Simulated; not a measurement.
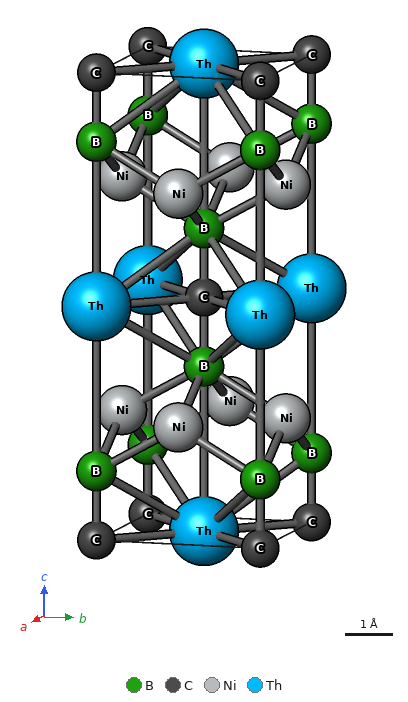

Fig. 1: The input geometry (ball-and-stick view of the cell 2 times as large as that of the calculation, set on its symmetry axes, seen slightly off an axis).

**Geometry relaxation of ThNi$_{2}$B$_{2}$C (part 1 of 2)**

System: ThNi$_{2}$B$_{2}$C (I4/mmm, 6 atoms in the cell).
Method: DFT PBE, scalar-relativistic, plane waves, PAW, spin-polarised.

The structure derives from a Materials Project entry. It belongs to a series of runs on one base structure; here: volume 11.568 Å³/atom.

## Input
```yaml
crystal:
  lattice:
    - [-1.8456870448, 1.8456870448, 5.093782423]
    - [1.8456870448, -1.8456870448, 5.093782423]
    - [1.8456870448, 1.8456870448, -5.093782423]
  atoms:
    - { symbol: B, position: [0.1477957705, 0.1477957705, 0.0] }
    - { symbol: B, position: [0.8522042295, 0.8522042295, 0.0] }
    - { symbol: C, position: [0.0, 0.0, 0.0] }
    - { symbol: Ni, position: [0.75, 0.25, 0.5], spin: 0.05 }
    - { symbol: Ni, position: [0.25, 0.75, 0.5], spin: -0.05 }
    - { symbol: Th, position: [0.5, 0.5, 0.0] }
basis:
  ecutwfc: 420
  ecutrho_ratio: 4
kpoints:
  mp_grid: { grid: [8, 8, 8] }
hamiltonian:
  xc: pbe
scf:
  occupations: { method: gaussian, width: 0.05 }
output:
  forces: true
  stress: true
  eigenvalues: true
  populations: true
magnetization:
  spin_polarized: true
relax:
  f_tol: 0.01
  max_steps: 40
  cell: { stress_tol: 0.1, fix: [volume] }
```

Command:
```bash
dft run input.yaml --threads 8 --pin off --max-ram 12288MiB --backend cpu --events-out ev --progress --plain --runs-dir out
```

## What the program printed
```
basis.fft_grid_basis auto: the FFT boxes are laid along the combinations [[1, 0, 1], [0, 1, 1], [0, 0, 1]] of the cell's own vectors, 3.691, 3.691 and 5.724 Å long. The dense box has 25×25×40 points. Along the cell's own vectors, as sized, it would have 40×40×40, 2.56 times as many. Of the 8 symmetry operations that the crystal satisfies within crystal.symmetry.tolerance (time reversal apart; of a slab, those that keep its plane) the dense box along the cell's own vectors carries 8, and the one as laid loses 6 of those. basis.fft_grid_basis: typed keeps the cell's own vectors: state it where this run's energies or levels are differenced outside the engine with another run's, or held beside a run that keeps those vectors.
Th: projections on atomic orbitals take those of the free atom [Xe 4f14 5d10] 5f0 6s2 6p6 6d2 7s2, of charge +0.00 (hamiltonian.pseudopotentials.projection_atoms); the dataset's partial waves leave at most 9.8e-5 of an orbital's norm unspanned inside its sphere
Engine: dft, aarch64-unknown-linux-gnu
Pseudopotentials: kind: paw
Pseudopotential: B, paw, valence charge 3, recommended cutoff 420 eV (normal), B.paw
Pseudopotential: C, paw, valence charge 4, recommended cutoff 420 eV (normal), C.paw
Pseudopotential: Ni, paw, valence charge 18, recommended cutoff 420 eV (normal), Ni.paw
Pseudopotential: Th, paw, valence charge 12, recommended cutoff 420 eV (normal), Th.paw
Functional definition: PBE
  parameter kappa = 0.804
  parameter beta = 0.06672455060314922
  exchange = pbe_x(kappa = kappa, mu = beta*pi^2/3)
  correlation = pbe_c(beta = beta)
Crystal: 6 atoms, lattice volume = 69.409 Å³
Basis set: ecut = 420 eV, 1333 PW (Γ), FFT grids on a1+a3, a2+a3, a3, exchange–correlation on 50×50×80 points (8 copies of the dense FFT grid, shifted against one another)
Bands: 36, of which v1, the nominal top of the filled ones, is band 29 counted from 1 (28 counted from 0)
Symmetry: 8 space group operations
Space group: I-4m2 (ITA 119), of the structure as read, at distance tolerance 4.1e-5 Å
Magnetic group: BNS 139.538 (UNI 1198), of the structure as read, at distance tolerance 4.1e-5 Å
k-points: 59 of 512 (time reversal used)
Non-local potential: B, projectors of the file, l = 0: 2, l = 1: 2, l = 2: 1
Non-local potential: C, projectors of the file, l = 0: 2, l = 1: 2, l = 2: 1
Non-local potential: Ni, projectors of the file, l = 0: 3, l = 1: 2, l = 2: 3, l = 3: 1
Non-local potential: Th, projectors of the file, l = 0: 3, l = 1: 2, l = 2: 2, l = 3: 3
PAW form: soft (Blöchl's): semilocal exchange-correlation on the pseudo side does not see the compensation charge
PAW one-centre angular grid: B, 110 points (default); XC on 64 Gauss nodes
PAW one-centre angular grid: C, 110 points (default); XC on 64 Gauss nodes
PAW one-centre angular grid: Ni, 590 points (default); XC on 64 Gauss nodes
PAW one-centre angular grid: Th, 590 points (default); XC on 64 Gauss nodes
Initial density: superposition of atomic densities (chi_scale 0.1, normalization cell, long waves kept (reshape's long-wave potential 0.01 eV rms))
Starting moments: Σ|m| = 0.1 μB on 2 of 6 sites
Starting magnetic order: antiferromagnet; an inversion exchanges its spin sublattices: spin-degenerate at every k-point
Initial wavefunctions: pseudopotential atomic-orbital guess
Functional: x = pbe(κ = 0.804, μ = 0.2195149727645171), c = pbe(β = 0.06672455060314922)
SCF iter   1: F=—  HF=-25482.408047 eV  |F-HF|=—  |Δ(HF+E_count)|=         —  Δρ=9.12e-2 (↑9.12e-2 ↓9.12e-2)  dr2=2.29e1  dr2_m=2.34e-4  M=-0.000 μB ∫|m|=0.086 μB  β_m=0.30  ethr=3.10e-3  ⟨swp⟩=5.1  Hψ=14971  notcnv=0  defer=6
Mixer restart at iter 1: flushing history
preconditioner: auto → Kerker (q_TF=auto, 2.648 Å⁻¹)  [metal: Δε(μ)=0.011 eV  Ē_g=8.644 eV  σ=0.050 eV  W_gap=0.12  n_scr=24 (ndim 8)  ℏωp=28.2 eV  f_vac=0.000  D(μ)=4.16/eV (n_scr^D=32)]
spin=Collinear: Kerker preconditioning applied to the charge; magnetization (m = ρ↑ − ρ↓) channel mixes plain (no charge-response kernel on spin).
SCF iter   2: F=—  HF=-25476.300425 eV  |F-HF|=—  |Δ(HF+E_count)|=    6.11e0  Δρ=3.32e-2 (↑3.32e-2 ↓3.32e-2)  dr2=2.73e0  dr2_m=3.60e-4  M=-0.000 μB ∫|m|=0.075 μB  β_m=0.29  ethr=3.10e-3  ⟨swp⟩=3.2  Hψ=9984  notcnv=0  defer=252
SCF iter   3: F=—  HF=-25477.036858 eV  |F-HF|=—  |Δ(HF+E_count)|=   7.36e-1  Δρ=1.88e-2 (↑1.88e-2 ↓1.88e-2)  dr2=1.22e0  dr2_m=5.80e-4  M=-0.000 μB ∫|m|=0.066 μB  β_m=0.52  ethr=3.10e-3  ⟨swp⟩=2.1  Hψ=6952  notcnv=0  defer=250
SCF iter   4: F=—  HF=-25478.414892 eV  |F-HF|=—  |Δ(HF+E_count)|=    1.38e0  Δρ=1.98e-2 (↑1.98e-2 ↓1.98e-2)  dr2=9.88e-1  dr2_m=8.20e-4  M=-0.000 μB ∫|m|=0.039 μB  β_m=0.76  ethr=2.10e-3  ⟨swp⟩=2.9  Hψ=7092  notcnv=0  defer=250
SCF iter   5: F=—  HF=-25478.864487 eV  |F-HF|=—  |Δ(HF+E_count)|=   4.50e-1  Δρ=3.80e-3 (↑3.80e-3 ↓3.80e-3)  dr2=9.75e-2  dr2_m=1.73e-4  M=-0.000 μB ∫|m|=0.015 μB  β_m=0.84  ethr=1.70e-3  ⟨swp⟩=2.8  Hψ=6992  notcnv=0  defer=270
SCF iter   6: F=—  HF=-25478.853946 eV  |F-HF|=—  |Δ(HF+E_count)|=         —  Δρ=1.86e-3 (↑1.84e-3 ↓1.86e-3)  dr2=6.87e-3  dr2_m=1.12e-4  M=-0.000 μB ∫|m|=0.005 μB  β_m=0.84  ethr=1.68e-4  ⟨swp⟩=2.3  Hψ=6240  notcnv=0  defer=272
Mixer restart at iter 6: flushing history
SCF iter   7: F=—  HF=-25478.855784 eV  |F-HF|=—  |Δ(HF+E_count)|=   1.84e-3  Δρ=1.50e-3 (↑1.50e-3 ↓1.48e-3)  dr2=5.59e-3  dr2_m=1.83e-5  M=0.000 μB ∫|m|=0.002 μB  β_m=0.73  ethr=1.18e-5  ⟨swp⟩=2.1  Hψ=6736  notcnv=0  defer=272
SCF iter   8: F=—  HF=-25478.854826 eV  |F-HF|=—  |Δ(HF+E_count)|=   9.58e-4  Δρ=1.95e-3 (↑1.94e-3 ↓1.95e-3)  dr2=6.11e-3  dr2_m=1.07e-5  M=-0.000 μB ∫|m|=0.002 μB  β_m=0.58  ethr=9.64e-6  ⟨swp⟩=2.0  Hψ=7708  notcnv=0  defer=272
SCF iter   9: F=—  HF=-25478.854803 eV  |F-HF|=—  |Δ(HF+E_count)|=   2.30e-5  Δρ=2.92e-4 (↑2.92e-4 ↓2.88e-4)  dr2=1.75e-4  dr2_m=5.75e-7  M=0.000 μB ∫|m|=0.001 μB  β_m=0.79  ethr=9.64e-6  ⟨swp⟩=2.1  Hψ=6386  notcnv=0  defer=266
SCF iter  10: F=—  HF=-25478.854895 eV  |F-HF|=—  |Δ(HF+E_count)|=   9.24e-5  Δρ=2.16e-4 (↑1.98e-4 ↓2.16e-4)  dr2=7.93e-5  dr2_m=5.61e-8  M=0.000 μB ∫|m|=0.000 μB  β_m=0.62  ethr=3.02e-7  ⟨swp⟩=2.5  Hψ=7355  notcnv=0  defer=270
SCF iter  11: F=—  HF=-25478.854883 eV  |F-HF|=—  |Δ(HF+E_count)|=   1.24e-5  Δρ=1.03e-4 (↑1.03e-4 ↓9.02e-5)  dr2=1.83e-5  dr2_m=3.21e-8  M=-0.000 μB ∫|m|=0.000 μB  β_m=0.51  ethr=1.37e-7  ⟨swp⟩=2.0  Hψ=5699  notcnv=0  defer=270
SCF iter  12: F=—  HF=-25478.854881 eV  |F-HF|=—  |Δ(HF+E_count)|=   1.66e-6  Δρ=3.31e-5 (↑3.31e-5 ↓2.92e-5)  dr2=2.17e-6  dr2_m=7.28e-9  M=0.000 μB ∫|m|=0.000 μB  β_m=0.75  ethr=3.15e-8  ⟨swp⟩=2.0  Hψ=4994  notcnv=0  defer=270
SCF iter  13: F=—  HF=-25478.854881 eV  |F-HF|=—  |Δ(HF+E_count)|=   8.16e-8  Δρ=4.26e-6 (↑3.99e-6 ↓4.26e-6)  dr2=3.53e-8  dr2_m=9.14e-11  M=0.000 μB ∫|m|=0.000 μB  β_m=0.79  ethr=3.75e-9  ⟨swp⟩=2.0  Hψ=5711  notcnv=0  defer=270
SCF iter  14: F=—  HF=-25478.854881 eV  |F-HF|=—  |Δ(HF+E_count)|=   8.48e-8  Δρ=7.63e-6 (↑7.63e-6 ↓7.60e-6)  dr2=1.45e-7  dr2_m=3.26e-11  M=0.000 μB ∫|m|=0.000 μB  β_m=0.79  ethr=6.08e-11  ⟨swp⟩=2.2  Hψ=6222  notcnv=0  defer=270
SCF iter  15: F=—  HF=-25478.854881 eV  |F-HF|=—  |Δ(HF+E_count)|=   1.50e-8  Δρ=7.17e-7 (↑7.12e-7 ↓7.17e-7)  dr2=1.90e-9  dr2_m=1.95e-12  M=0.000 μB ∫|m|=0.000 μB  β_m=0.85  ethr=6.08e-11  ⟨swp⟩=2.0  Hψ=6084  notcnv=0  defer=270
SCF iter  16: F=-25478.854881 eV  HF=-25478.854881 eV  |F-HF|=2.35e-9  |Δ(HF+E_count)|=  2.69e-10  Δρ=1.09e-6 (↑1.09e-6 ↓1.04e-6)  dr2=2.53e-9  dr2_m=1.04e-12  M=0.000 μB ∫|m|=0.000 μB  ethr=3.28e-12  ⟨swp⟩=7.9  Hψ=15062  notcnv=0
WARN: the starting moments were not kept: the SCF closed with an absolute magnetisation of 9.1e-7 μB, where they sum to 0.1 μB in size (2 sites). That is at most 0.1 of that sum. Measured as dr2_m measures the in/out step, that magnetisation stands 7.3e-13 eV from none, at or under the dr2_threshold of 1.0e-7 eV: it is no larger than a step whose dr2_m would equal this threshold. The system may hold no moment; this SCF shows only that its start led to no more than that. To try another start: raise the starting moments (crystal.atoms[].spin, magnetization.per_species, magnetization.initial_magnetization, or on a non-collinear deck that types none of these the spinor_matrix: blocks that start its atoms; where the total moment is fixed, keep their sum and leave initial_magnetization as it is; typed ones take the place of any that the run laid by itself, positive ones on a crystal's lanthanoids without a Hubbard term where scf.initial_density.shell_occupations: [] is typed) or, if the notice of its spin-set hold's release reads "site moments contracting" or "site moments show no strong build", lengthen the hold (scf.mixing.spin_hold: { on: { confirm: 4 } }). Each may lead to a state that holds a moment. A second SCF, from the converged charge density, with the starting moments and any scf.initial_density.shell_occupations laid on it anew, would have followed, and was not run: the deck does not ask for one (magnetization.retry_lost_moments is false, the default). To let it run, set magnetization.retry_lost_moments: true and run the deck again, where that key's refused combinations let it; where memory then withholds it, that run's warning says so.
SCF 1 converged in 16 iterations: F = -25478.854881 eV  dr2 = 2.53e-9
  greatest PAW one-centre occupation: 1.000 electrons in one spin orbital (limit 2), on the Ni atom at site 4 (counted from 0), in its partial waves of l = 1
relax step   1: F+E_penalty+E_count = -25478.85488130 eV  Δ(F+E_penalty+E_count) = +0.000e0 eV  max|allowed force component| = 1.716e-1 eV/Å  Δτ_max = 0.0000 Å  P = +0.324 GPa  Ω = 69.409 Å³  fix = [volume]  reactions: volume +0.324 GPa  (16 SCF iters, dr2 threshold 1.00e-7 eV, accepted)
Initial density: handed on by an earlier stage of this run
Starting moments: Σ|m| = 0.1 μB on 2 of 6 sites; this step starts from the density that it was given
Initial wavefunctions: those handed on with the density
iter 1 solved again at ethr=7.05e-7 eV; its pass at ethr=3.10e-3 eV (dr2=4.09e-4 eV) is discarded
SCF iter   1: F=—  HF=-25478.855822 eV  |F-HF|=—  |Δ(HF+E_count)|=         —  Δρ=3.31e-4 (↑3.31e-4 ↓3.31e-4)  dr2=3.85e-4  dr2_m=5.77e-9  M=0.000 μB ∫|m|=0.000 μB  β_m=0.65  ethr=7.05e-7  ⟨swp⟩=2.2  Hψ=20046  notcnv=0
preconditioner: auto → Kerker (q_TF=auto, 2.648 Å⁻¹)  [metal: Δε(μ)=0.006 eV  Ē_g=7.969 eV  σ=0.050 eV  W_gap=0.07  n_scr=24 (ndim 8)  ℏωp=28.2 eV  f_vac=0.000  D(μ)=4.12/eV (n_scr^D=32)]
spin=Collinear: Kerker preconditioning applied to the charge; magnetization (m = ρ↑ − ρ↓) channel mixes plain (no charge-response kernel on spin).
SCF iter   2: F=—  HF=-25478.855768 eV  |F-HF|=—  |Δ(HF+E_count)|=   5.39e-5  Δρ=1.21e-4 (↑1.21e-4 ↓1.21e-4)  dr2=4.91e-5  dr2_m=8.49e-10  M=0.000 μB ∫|m|=0.000 μB  β_m=0.53  ethr=6.64e-7  ⟨swp⟩=2.0  Hψ=6190  notcnv=0
SCF iter   3: F=—  HF=-25478.855791 eV  |F-HF|=—  |Δ(HF+E_count)|=   2.33e-5  Δρ=6.38e-5 (↑6.38e-5 ↓6.38e-5)  dr2=1.60e-5  dr2_m=1.30e-10  M=0.000 μB ∫|m|=0.000 μB  β_m=0.59  ethr=8.46e-8  ⟨swp⟩=2.0  Hψ=5928  notcnv=0
SCF iter   4: F=—  HF=-25478.855792 eV  |F-HF|=—  |Δ(HF+E_count)|=   1.31e-6  Δρ=7.56e-5 (↑7.56e-5 ↓7.56e-5)  dr2=2.37e-5  dr2_m=9.72e-12  M=0.000 μB ∫|m|=0.000 μB  β_m=0.57  ethr=2.75e-8  ⟨swp⟩=2.0  Hψ=5922  notcnv=0
SCF iter   5: F=—  HF=-25478.855795 eV  |F-HF|=—  |Δ(HF+E_count)|=   2.45e-6  Δρ=2.39e-5 (↑2.39e-5 ↓2.39e-5)  dr2=3.76e-6  dr2_m=3.63e-11  M=0.000 μB ∫|m|=0.000 μB  β_m=0.79  ethr=2.75e-8  ⟨swp⟩=2.0  Hψ=6070  notcnv=0
SCF iter   6: F=—  HF=-25478.855793 eV  |F-HF|=—  |Δ(HF+E_count)|=   1.67e-6  Δρ=2.45e-5 (↑2.45e-5 ↓2.45e-5)  dr2=1.04e-6  dr2_m=1.07e-13  M=-0.000 μB ∫|m|=0.000 μB  β_m=0.89  ethr=6.49e-9  ⟨swp⟩=2.0  Hψ=6096  notcnv=0
SCF iter   7: F=—  HF=-25478.855795 eV  |F-HF|=—  |Δ(HF+E_count)|=   1.26e-6  Δρ=7.44e-6 (↑7.44e-6 ↓7.43e-6)  dr2=1.18e-7  dr2_m=3.11e-14  M=0.000 μB ∫|m|=0.000 μB  β_m=0.95  ethr=1.79e-9  ⟨swp⟩=2.0  Hψ=6003  notcnv=0
SCF iter   8: F=-25478.855794 eV  HF=-25478.855795 eV  |F-HF|=5.72e-7  |Δ(HF+E_count)|=   1.87e-7  Δρ=1.54e-5 (↑1.54e-5 ↓1.54e-5)  dr2=5.96e-7  dr2_m=3.59e-15  M=0.000 μB ∫|m|=0.000 μB  ethr=2.03e-10  ⟨swp⟩=2.1  Hψ=13642  notcnv=0
the starting moments were not kept: the SCF closed with an absolute magnetisation of 7.4e-8 μB, where they sum to 0.1 μB in size (2 sites). That is at most 0.1 of that sum. Measured as dr2_m measures the in/out step, that magnetisation stands 4.6e-15 eV from none, at or under the dr2_threshold of 6.0e-7 eV: it is no larger than a step whose dr2_m would equal this threshold.
SCF 2 converged in 8 iterations: F = -25478.855794 eV  dr2 = 5.96e-7
  greatest PAW one-centre occupation: 1.000 electrons in one spin orbital (limit 2), on the Ni atom at site 3 (counted from 0), in its partial waves of l = 1
relax step   2: F+E_penalty+E_count = -25478.85579413 eV  Δ(F+E_penalty+E_count) = -9.128e-4 eV  max|allowed force component| = 1.126e-1 eV/Å  Δτ_max = 0.0038 Å  P = +0.216 GPa  Ω = 69.409 Å³  energy of the carried Pulay correction = +5.800e-15 eV  fix = [volume]  reactions: volume +0.216 GPa  (8 SCF iters, dr2 threshold 6.00e-7 eV, accepted)
Basis set: ecut = 420 eV, 1357 PW (Γ), FFT grids on a1+a3, a2+a3, a3, exchange–correlation on 50×50×80 points (8 copies of the dense FFT grid, shifted against one another)
iter 1 solved again at ethr=4.77e-6 eV; its pass at ethr=3.10e-3 eV (dr2=2.76e-3 eV) is discarded
```

The PBE fixed-volume relaxation behind this (6 atoms in its input) took 19 s of wall time on 8 threads of Arm Neoverse V2, with a peak memory of 0.67 GiB. The host was shared with other jobs. The program was a development build.
